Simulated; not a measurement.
**Collinear magnetic orders of VF3**

A self-consistent run ends on one state, which hangs on the start. Several orders of VF3 are therefore started and their energies compared.

Program: an electronic-structure code. Level of theory: PBEsol with U = 3.2 eV on V d; plane-wave spin-polarised DFT, collinear, default PAW files, self-consistent single point. Results are calculated unless marked as measured.

## 1. Set-up

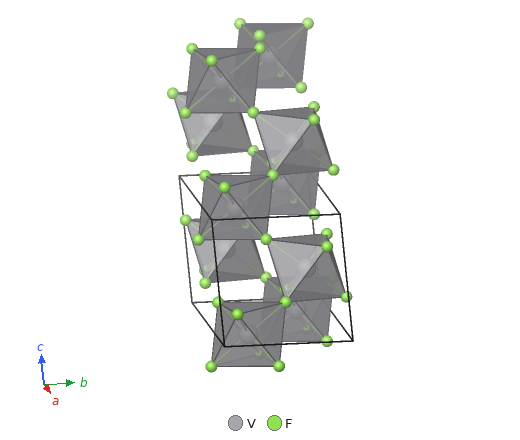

Start, viewed slightly off an axis; vanadium grey, fluorine green. 1×1×2 cells are drawn. This picture shows the conventional cell, with its axes. Some periodic images of atoms are drawn too.

Structure file:

```cif
data_structure
_symmetry_space_group_name_H-M 'C2/c'
_symmetry_Int_Tables_number 15
_cell_length_a 8.9884
_cell_length_b 5.2012
_cell_length_c 5.4995
_cell_angle_alpha 90.000
_cell_angle_beta 123.674
_cell_angle_gamma 90.000
_cell_volume 213.96
loop_
_atom_site_label
_atom_site_type_symbol
_atom_site_symmetry_multiplicity
_atom_site_Wyckoff_symbol
_atom_site_fract_x
_atom_site_fract_y
_atom_site_fract_z
_atom_site_occupancy
V1 V 4 d 0.75000 0.75000 0.50000 1
F1 F 8 f 0.69042 0.05096 0.23941 1
F2 F 4 e 0.00000 0.87373 0.75000 1
```

## 2. Run 1 (ferro ++)

The first start has every moment pointing the same way.

The input, input.yaml:

```yaml
crystal:
  lattice:
    - [4.4941832186, -2.6006144882, 0.0]
    - [4.4941832186, 2.6006144882, 0.0]
    - [-3.0492786242, 0.0, 4.576726552]
  atoms:
    - { symbol: V, position: [0.0, 0.5, 0.5], spin: 2.0 }
    - { symbol: V, position: [0.5, 0.0, 0.0], spin: 2.0 }
    - { symbol: F, position: [0.639458, 0.741376, 0.239415] }
    - { symbol: F, position: [0.126274, 0.873726, 0.75] }
    - { symbol: F, position: [0.258624, 0.360542, 0.260585] }
    - { symbol: F, position: [0.360542, 0.258624, 0.760585] }
    - { symbol: F, position: [0.873726, 0.126274, 0.25] }
    - { symbol: F, position: [0.741376, 0.639458, 0.739415] }
magnetization:
  spin_polarized: true
kpoints:
  mp_grid: { grid: [6, 6, 6] }
hamiltonian:
  xc: pbesol
  hubbard:
    sites: [{ species: V, l: d, u_eff: 3.2 }]
    projectors: ortho-atomic
scf:
  occupations: { method: fermi_dirac, width: 0.1 }
checkpoint:
  write: ground.run
  compress: false
  write_wavefunctions: false
  write_every: 100000
```

The run is started by

```sh
$ dft run input.yaml --threads 4 --pin off --max-ram 8192MiB --backend cpu --events-out ev --progress --plain --runs-dir out
```

Numbers of over 12 decimals in the logs are rounded to 6 here.

The log of the run:

```text
Engine: dft, aarch64-unknown-linux-gnu
Pseudopotentials: kind: paw
Pseudopotential: V, paw, valence charge 13, recommended cutoff 420 eV (normal), V.paw
Pseudopotential: F, paw, valence charge 7, recommended cutoff 420 eV (normal), F.paw
Functional definition: PBEsol
  exchange = pbesol_x
  correlation = pbesol_c
Crystal: 8 atoms, lattice volume = 106.982 Å³
Basis set: ecut = 420 eV, 2107 PW (Γ)
Bands: 44, of which v1, the nominal top of the filled ones, is band 34 counted from 1 (33 counted from 0)
Symmetry: 4 space group operations
Space group: C2/c (ITA 15), of the structure as read, at distance tolerance 4.7e-5 Å
Magnetic group: BNS 15.85 (UNI 92), of the structure as read, at distance tolerance 4.7e-5 Å
k-points: 68 of 216
Non-local potential: V, projectors of the file, l = 0: 3, l = 1: 2, l = 2: 3, l = 3: 1
Non-local potential: F, projectors of the file, l = 0: 2, l = 1: 2, l = 2: 1
PAW form: soft (Blöchl's): semilocal exchange-correlation on the pseudo side does not see the compensation charge
PAW frozen core: V, regenerated for the run's functional, and the local potential with it (the file was generated under x = pbe(κ = 0.804, μ = 0.219515), c = pbe(β = 0.066725))
PAW frozen core: F, regenerated for the run's functional, and the local potential with it (the file was generated under x = pbe(κ = 0.804, μ = 0.219515), c = pbe(β = 0.066725))
PAW one-centre angular grid: V, 590 points (default); XC on 64 Gauss nodes
PAW one-centre angular grid: F, 110 points (default); XC on 64 Gauss nodes
Initial density: superposition of atomic densities (chi_scale 0.1, normalization cell, long waves kept (reshape's long-wave potential 0.02 eV rms))
Starting moments: Σ|m| = 4 μB on 2 of 8 sites
Initial wavefunctions: pseudopotential atomic-orbital guess
Functional: x = pbesol(κ = 0.804, μ = 0.123457), c = pbesol(β = 0.046)
SCF iter   1: F=—  HF=-10583.417617 eV  |F-HF|=—  |Δ(HF+E_count)|=         —  Δρ=1.82e-1 (↑1.82e-1 ↓1.09e-1)  dr2=9.90e1  dr2_m=1.48e0  M=4.044 μB ∫|m|=6.144 μB  β_m=1.00  ethr=3.10e-3  ⟨swp⟩=6.2  Hψ=22683  notcnv=0
preconditioner: auto → Kerker (q_TF=auto, 2.530 Å⁻¹)  [metal: Δε(μ)=0.001 eV  Ē_g=9.964 eV  σ=0.100 eV  W_gap=0.00  n_scr=26 (ndim 8)  ℏωp=25.9 eV  f_vac=0.106  D(μ)=6.06/eV (n_scr^D=58)]
spin=Collinear: Kerker preconditioning applied to the charge; magnetization (m = ρ↑ − ρ↓) channel mixes plain (no charge-response kernel on spin).
SCF iter   2: F=—  HF=-10573.574236 eV  |F-HF|=—  |Δ(HF+E_count)|=    9.84e0  Δρ=4.29e-2 (↑4.29e-2 ↓2.00e-2)  dr2=2.08e0  dr2_m=3.47e-1  M=4.000 μB ∫|m|=4.717 μB  β_m=0.30  ethr=3.10e-3  ⟨swp⟩=3.9  Hψ=15020  notcnv=0  defer=83
SCF iter   3: F=—  HF=-10573.967073 eV  |F-HF|=—  |Δ(HF+E_count)|=   3.93e-1  Δρ=2.84e-2 (↑2.84e-2 ↓1.37e-2)  dr2=1.06e0  dr2_m=1.88e-1  M=4.000 μB ∫|m|=4.719 μB  β_m=0.30  ethr=3.06e-3  ⟨swp⟩=2.0  Hψ=8008  notcnv=0  defer=201
SCF iter   4: F=—  HF=-10574.324032 eV  |F-HF|=—  |Δ(HF+E_count)|=   3.57e-1  Δρ=1.61e-2 (↑1.09e-2 ↓1.61e-2)  dr2=3.86e-1  dr2_m=9.02e-2  M=4.000 μB ∫|m|=4.704 μB  β_m=0.30  ethr=1.56e-3  ⟨swp⟩=2.3  Hψ=11924  notcnv=0  defer=201
SCF iter   5: F=—  HF=-10574.489208 eV  |F-HF|=—  |Δ(HF+E_count)|=   1.65e-1  Δρ=1.34e-2 (↑1.34e-2 ↓7.65e-3)  dr2=8.61e-2  dr2_m=9.49e-2  M=4.000 μB ∫|m|=4.583 μB  β_m=0.30  ethr=5.68e-4  ⟨swp⟩=2.1  Hψ=8898  notcnv=0  defer=201
SCF iter   6: F=—  HF=-10574.685857 eV  |F-HF|=—  |Δ(HF+E_count)|=   1.97e-1  Δρ=1.53e-2 (↑1.53e-2 ↓6.41e-3)  dr2=1.43e-1  dr2_m=9.11e-2  M=4.000 μB ∫|m|=4.499 μB  β_m=0.30  ethr=1.27e-4  ⟨swp⟩=2.9  Hψ=11834  notcnv=0  defer=244
SCF iter   7: F=—  HF=-10574.872867 eV  |F-HF|=—  |Δ(HF+E_count)|=   1.87e-1  Δρ=1.04e-2 (↑1.04e-2 ↓7.05e-3)  dr2=1.59e-2  dr2_m=6.75e-2  M=4.000 μB ∫|m|=4.494 μB  β_m=1.00  ethr=1.27e-4  ⟨swp⟩=2.1  Hψ=12008  notcnv=0  defer=272
SCF iter   8: F=—  HF=-10575.073779 eV  |F-HF|=—  |Δ(HF+E_count)|=   2.01e-1  Δρ=7.35e-3 (↑7.35e-3 ↓1.90e-3)  dr2=2.06e-2  dr2_m=1.23e-2  M=4.000 μB ∫|m|=4.410 μB  β_m=0.30  ethr=2.33e-5  ⟨swp⟩=2.1  Hψ=11707  notcnv=0  defer=271
SCF iter   9: F=—  HF=-10575.236052 eV  |F-HF|=—  |Δ(HF+E_count)|=   1.62e-1  Δρ=6.06e-3 (↑6.06e-3 ↓1.91e-3)  dr2=8.02e-3  dr2_m=1.43e-2  M=4.000 μB ∫|m|=4.351 μB  β_m=0.30  ethr=2.33e-5  ⟨swp⟩=2.2  Hψ=10522  notcnv=0  defer=271
Mixer restart at iter 9: flushing history
spin-set hold released at iteration 9 (site moments contracting): the magnetisation degrees of freedom join the quasi-Newton model from the next iteration; the mixer history was flushed
[...]
SCF 1 converged in 27 iterations: F = -10575.553645 eV  dr2 = 4.39e-8
  greatest PAW one-centre occupation: 1.000 electrons in one spin orbital (limit 2), on the V atom at site 1 (counted from 0), in its partial waves of l = 0
Initial density: read from a saved state, or passed on in memory by an earlier SCF of this step, an earlier step, the calling program or the single point that the run made first
Starting moments: Σ|m| = 4 μB on 2 of 8 sites; this step starts from the density that it was given
Initial wavefunctions: those read from a saved state, or passed on in memory by an earlier step or the calling program
iter 1 solved again at ethr=6.45e-11 eV; its pass at ethr=1.47e-6 eV (dr2=4.39e-8 eV) is discarded
SCF iter   1: F=—  HF=-10575.553645 eV  |F-HF|=—  |Δ(HF+E_count)|=         —  Δρ=8.71e-6 (↑8.71e-6 ↓1.67e-6)  dr2=4.39e-8  dr2_m=1.79e-8  M=4.000 μB ∫|m|=4.150 μB  ethr=6.45e-11  ⟨swp⟩=1.0  Hψ=27202  notcnv=0
preconditioner: auto → Resta (q_TF=auto, 2.530 Å⁻¹)  ε∞=5.0  [insulator: Δε(μ)=1.487 eV  Ē_g=12.964 eV  σ=0.100 eV  W_gap=1.00  n_scr=26 (ndim 8)  ℏωp=25.9 eV  f_vac=0.202  D(μ)=0.00/eV (n_scr^D=0)  ε∞_Penn≈5.0]
spin=Collinear: Resta preconditioning applied to the charge; magnetization (m = ρ↑ − ρ↓) channel mixes plain (no charge-response kernel on spin).
SCF iter   2: F=—  HF=-10575.553642 eV  |F-HF|=—  |Δ(HF+E_count)|=   3.20e-6  Δρ=4.37e-5 (↑4.37e-5 ↓2.63e-5)  dr2=2.08e-6  dr2_m=2.19e-7  M=4.000 μB ∫|m|=4.151 μB  ethr=1.47e-6  ⟨swp⟩=1.0  Hψ=17453  notcnv=0
SCF iter   3: F=—  HF=-10575.553648 eV  |F-HF|=—  |Δ(HF+E_count)|=   5.42e-6  Δρ=1.33e-5 (↑1.33e-5 ↓1.01e-5)  dr2=2.60e-7  dr2_m=2.31e-8  M=4.000 μB ∫|m|=4.151 μB  ethr=6.35e-9  ⟨swp⟩=1.0  Hψ=17004  notcnv=0
SCF iter   4: F=-10575.553648 eV  HF=-10575.553648 eV  |F-HF|=4.69e-9  |Δ(HF+E_count)|=   5.90e-7  Δρ=2.41e-6 (↑2.41e-6 ↓2.12e-6)  dr2=8.16e-9  dr2_m=5.40e-10  M=4.000 μB ∫|m|=4.150 μB  ethr=1.47e-10  ⟨swp⟩=1.0  Hψ=17131  notcnv=0
an SCF along what the orbitals of the run's state read of its open shells (or to have them read: on a GPU, or by another smearing), with the run's symmetry operations kept, reached no lower state that the run goes on to. This is no proof of a minimum
Symmetry: 2 space group operations
k-points: 112 of 216
iter 1 solved again at ethr=6.45e-11 eV; its pass at ethr=1.47e-6 eV (dr2=4.39e-8 eV) is discarded
SCF iter   1: F=—  HF=-10575.553645 eV  |F-HF|=—  |Δ(HF+E_count)|=         —  Δρ=8.71e-6 (↑8.71e-6 ↓1.67e-6)  dr2=4.39e-8  dr2_m=1.79e-8  M=4.000 μB ∫|m|=4.150 μB  ethr=6.45e-11  ⟨swp⟩=1.0  Hψ=44826  notcnv=0
spin=Collinear: Resta preconditioning applied to the charge; magnetization (m = ρ↑ − ρ↓) channel mixes plain (no charge-response kernel on spin).
SCF iter   2: F=—  HF=-10575.553648 eV  |F-HF|=—  |Δ(HF+E_count)|=   3.00e-6  Δρ=1.03e-4 (↑1.03e-4 ↓7.91e-5)  dr2=3.06e-5  dr2_m=3.51e-7  M=4.000 μB ∫|m|=4.151 μB  ethr=1.47e-6  ⟨swp⟩=1.0  Hψ=28739  notcnv=0
SCF iter   3: F=—  HF=-10575.553644 eV  |F-HF|=—  |Δ(HF+E_count)|=   4.30e-6  Δρ=1.45e-5 (↑1.45e-5 ↓9.26e-6)  dr2=2.27e-7  dr2_m=4.80e-8  M=4.000 μB ∫|m|=4.150 μB  ethr=5.32e-8  ⟨swp⟩=1.0  Hψ=20608  notcnv=0
SCF iter   4: F=-10575.553648 eV  HF=-10575.553648 eV  |F-HF|=1.89e-8  |Δ(HF+E_count)|=   4.06e-6  Δρ=5.05e-6 (↑3.88e-6 ↓5.05e-6)  dr2=3.10e-8  dr2_m=5.26e-9  M=4.000 μB ∫|m|=4.150 μB  ethr=1.47e-10  ⟨swp⟩=1.0  Hψ=28256  notcnv=0
an SCF along what the orbitals of the run's state read of its open shells (or to have them read: on a GPU, or by another smearing), with 2 of the crystal's symmetry operations given up (112 k-points in place of 68), reached no lower state that the run goes on to. This is no proof of a minimum
SCF converged after 27 iterations
Magnetization: 4.0000 μB (36.0000 up, 32.0000 down)
Absolute magnetization: 4.1571 μB (∫|ρ↑−ρ↓|, with the PAW one-centre terms)
Spin contamination: 0.0157 ħ² per cell (⟨S²⟩ above its minimum at these occupations)
Per-site moments (μB) at R_I (Å): [(1.564631, 0.811916), (1.564631, 0.811916), (0.000564389, 0.811916), (0.00149571, 0.817523), (0.000564389, 0.811916), (0.000564389, 0.811916), (0.00149571, 0.817523), (0.000564389, 0.811916)]
Free energy (F): -10575.553645 eV
Harris-Foulkes:  -10575.553645 eV  (|F-HF|=8.54e-8)
Internal energy: -10575.553516 eV  (E = F + TS)
E sigma→0 (E₀):  -10575.553581 eV
Entropy (-TS):   -0.000129 eV (-0.016 meV/atom)
Fermi energy:    4.563207 eV
--- Per-component energies (eV) ---
  E_band       = -875.620224
  E_kinetic    = 1891.656781
  E_local      = -6908.125245  (includes V_loc(G=0)·N_el)
  E_nonlocal   = 354.240450
  E_hartree    = 2750.752673
  E_xc         = -723.179367
  E_vxc        = -927.943216  (∫ρ·V_xc dr)
  E_hubbard    = 2.934642  (on-site DFT+U / exact-exchange correction)
  E_vhub       = -3.846857  (the Hubbard potential's part of the band-sum identity)
  E_paw        = -3332.187057  (= ΣΔE_a)
  E_vpaw       = -783.126882  (= ΣTr[D̂ρ^β])
  E_aug_tail   = 0.012918  (compensation charges beyond the density's cutoff)
  E_ewald      = -4612.213327
  E_core_change = 0.554014  (= ΣΔE_core)
  E_smearing   = -0.000129  (= −TS)
  E_closure    = -0.000000  (closes the sum)
  Σ components = -10575.553645   (vs F -10575.553645, Δ=0.00e0)
Occupation matrices written to <dir>
```

Elapsed: 2.9 min, on 4 threads of Arm Neoverse V1, shared host; peak memory 2.7 GiB.

Site moment by atom:

```
atom  site moment (μB)
  V1              1.56
  V2              1.56
  F3              0.00
  F4              0.00
  F5              0.00
  F6              0.00
  F7              0.00
  F8              0.00
```

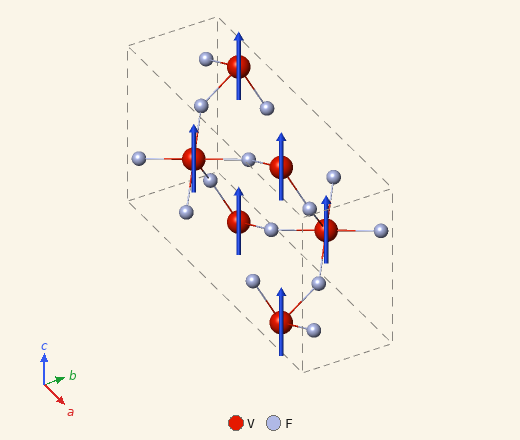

Site moment as arrows, the longest 1.56 μB. Up and down stand for the sign. Arrows give size and sign along the axis of quantisation, drawn up and down the page. Some periodic images of atoms are drawn too.

The run ends ferromagnetic, with moments up to 1.56 μB.

[end of part 1 of 2]

[Logs and program files are shortened in this print: banners, set-up blocks, solver, clock and traceback lines can be left out without a mark of their own.]

[Logs are printed without paths, hosts, clocks, repeated set-up lines and the standing remarks that a program may print on its own settings, such as how far it seeks lower states.]

[Hosts, paths, dates, database ids (printed as entryN), source tags and the programs' standing remarks are cut or masked in the printed files.]

[Where a cell is said to come from a database of computed structures, the database is the Materials Project.]
